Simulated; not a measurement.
# Vibrational modes of ZnFe₃C

ZnFe₃C in the cubic space group Pm3̄m; a = 3.719 Å. Drawn are three of the zone-centre modes. The arrows give direction and relative size of each atom's displacement. Modes computed with PBEsol by linear response (a plane-wave cutoff of 420 eV and 12 × 12 × 12 k-points), at the computed lattice constants.

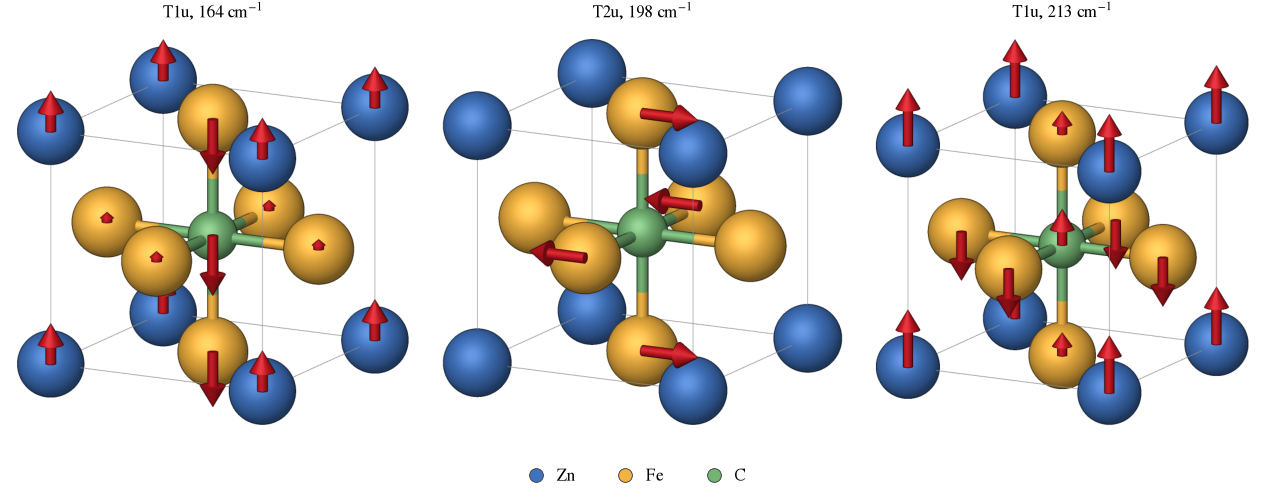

- The T1u mode at 164 cm⁻¹ is threefold, so the motion can also point elsewhere; in it Fe has 54 % of the kinetic energy.
- The T2u mode at 198 cm⁻¹ is threefold, so the motion can also point elsewhere; in it the Zn atom and the C atom stay at rest and the Fe atoms move.
- The T1u mode at 213 cm⁻¹ is threefold, so the motion can also point elsewhere; in it Fe has 56 % of the kinetic energy.

Whether ZnFe₃C takes this structure at room conditions isn't tested here. The run is spin-polarised and ferromagnetic; other magnetic orders weren't compared here.

Run time: 7.1 min on 4 threads of Arm Neoverse N1, shared host (DFPT phonons, PBEsol, spin-polarised, ZnFe3C, 5 atoms, k-mesh 12×12×12, cutoff 420 eV).
